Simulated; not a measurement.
# CH3Al (singlet): inputs that go wrong at distance Al1–H3 = 5.477 Å

3 inputs are run for CH3Al (singlet) as typed; the log has to tell whether the result can be used and what must change.

Method: the settings change from run to run; program: unnamed code, Gaussian basis.

23 further runs of the same task are left out: 2 for a known fault of the program, 16 that didn't finish, 5 set aside as unsound or not needed.

### Step 1. The system

The geometry derives from a PBE0/def2-TZVP stationary point (not a proven minimum). One bond is set to the value named and the two fragments are kept rigid.

5 atoms, charge 0, spin multiplicity 1.

Atoms are counted from 1 here; the program's logs count them from 0.

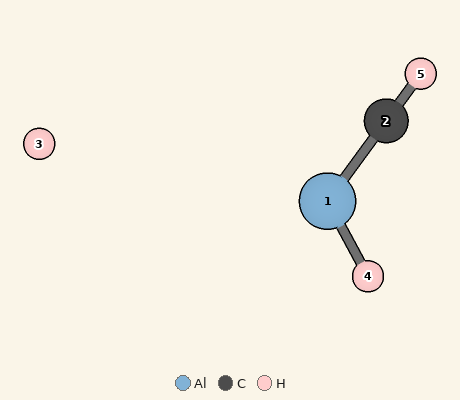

The geometry (aluminium light blue, carbon dark grey, hydrogen pink); atoms are numbered from 1 in the order of the file.

### Step 2. Try 1

File in.yaml:

```yaml
crystal:
  periodic: [false, false, false]
  atoms:
    - {symbol: Al, position_ang: [0.000000, -0.084552, 0.525658]}
    - {symbol: C, position_ang: [0.000000, -0.084552, -1.319389]}
    - {symbol: H, position_ang: [0.000000, 4.872463, 2.854935]}
    - {symbol: H, position_ang: [0.000000, -1.517028, 1.198772]}
    - {symbol: H, position_ang: [0.000000, -0.084552, -2.403078]}
basis:
  gaussian: {orbitals: 6-31G}
magnetization: {spin_polarized: false}
hamiltonian: {pseudopotentials: {relativity: scalar}}
correlation: {method: sc_nevpt2, electrons: outside_noble_gas}
```

The run is started by

```console
$ dft run in.yaml --threads 1 --pin off --events-out ev --progress --plain --max-ram 2393MiB
```

What it wrote:

```text
Error: this correlation method needs an active space: name one as the reference
```

Wall time 0.03 s (1 thread of Arm Neoverse V1, shared host).

Diagnosis: The run was refused. This method needs an active space and has none. Fix: add an active_space block.

### Step 3. Try 2

File in.yaml:

```yaml
crystal:
  periodic: [false, false, false]
  atoms:
    - {symbol: Al, position_ang: [0.000000, -0.084552, 0.525658]}
    - {symbol: C, position_ang: [0.000000, -0.084552, -1.319389]}
    - {symbol: H, position_ang: [0.000000, 4.872463, 2.854935]}
    - {symbol: H, position_ang: [0.000000, -1.517028, 1.198772]}
    - {symbol: H, position_ang: [0.000000, -0.084552, -2.403078]}
basis:
  gaussian: {orbitals: 6-31G}
correlation: {active_space: {window: {electrons: 2, orbitals: 2}}}
magnetization: {spin_polarized: true, initial_magnetization: 0}
```

The command is unchanged.

What it wrote:

```text
Error: invalid value for `correlation.active_space`: it starts from restricted Hartree–Fock orbitals; set hamiltonian.xc: hf without magnetization.spin_polarized
```

It took 0.03 s on 1 thread of Arm Neoverse V1, shared host.

**Diagnosis.** The run was refused. An active space is asked on unrestricted orbitals. To mend it, drop spin_polarized: true.

### Step 4. Try 3

File in.yaml:

```yaml
crystal:
  periodic: [false, false, false]
  atoms:
    - {symbol: Al, position_ang: [0.000000, -0.084552, 0.525658]}
    - {symbol: C, position_ang: [0.000000, -0.084552, -1.319389]}
    - {symbol: H, position_ang: [0.000000, 4.872463, 2.854935]}
    - {symbol: H, position_ang: [0.000000, -1.517028, 1.198772]}
    - {symbol: H, position_ang: [0.000000, -0.084552, -2.403078]}
basis:
  gaussian: {orbitals: cc-pVDZ}
correlation: {active_space: {ras: {orbitals: [5, 0, 36], electrons: 30, max_holes: 2, max_particles: 2}, fixed_orbitals: true}}
scf: {lower_state_search: off}
```

Launched as before.

What it wrote:

```text
Functional definition: HF
  name "HF"
  cite "Fock, Z. Phys. 61, 126 (1930) doi:10.1007/BF01340294"
  parent pbe
  exchange = exact_x
  correlation = 0
these checks for a lower state are left out or cut short: stability, starts, cluster_reference, orbital_swaps, neighbouring_geometries, increment
444 factors; integrals over basis functions are off by at most 9.3e-4 eV
mean field evaluation 1: about -7633.0867 eV, gradient 4.8e1 eV
mean field evaluation 2: about -7633.0891 eV, gradient 4.8e1 eV
mean field evaluation 4: about -7642.9581 eV, gradient 2.9e1 eV
mean field evaluation 8: about -7646.5970 eV, gradient 1.1e1 eV
mean field evaluation 16: about -7648.7453 eV, gradient 1.5e-3 eV
mean field -7649.52825587 eV, -281.1149783667 hartree, gradient 1.3e-6 eV, S^2 0.000000; 0 other end points of the search recorded, 0 dependent functions left out
reference -7649.52825587 eV, -281.1149783667 hartree; 11, 11 occupied and 36, 36 virtual orbitals, 444 factors
Error: 30 electrons in 41 orbitals form no window around the highest filled level of the reference
```

It took 0.27 s on 1 thread of Arm Neoverse V1, shared host.

Diagnosis: The run stopped with an error. The electron count of the restricted space is wrong. To mend it, count the correlated electrons again.

### Step 5. How the runs ended

```csv
try,level,ended,cause,time
1,'sc_nevpt2'/6-31G,refused,this method needs an active space and has none,0.03 s
2,"CASSCF(2,2)/6-31G",refused,an active space is asked on unrestricted orbitals,0.03 s
3,CISD/cc-pVDZ,stopped by an error,the electron count of the restricted space is wrong,0.27 s
```

2 refused, 1 stopped by an error.
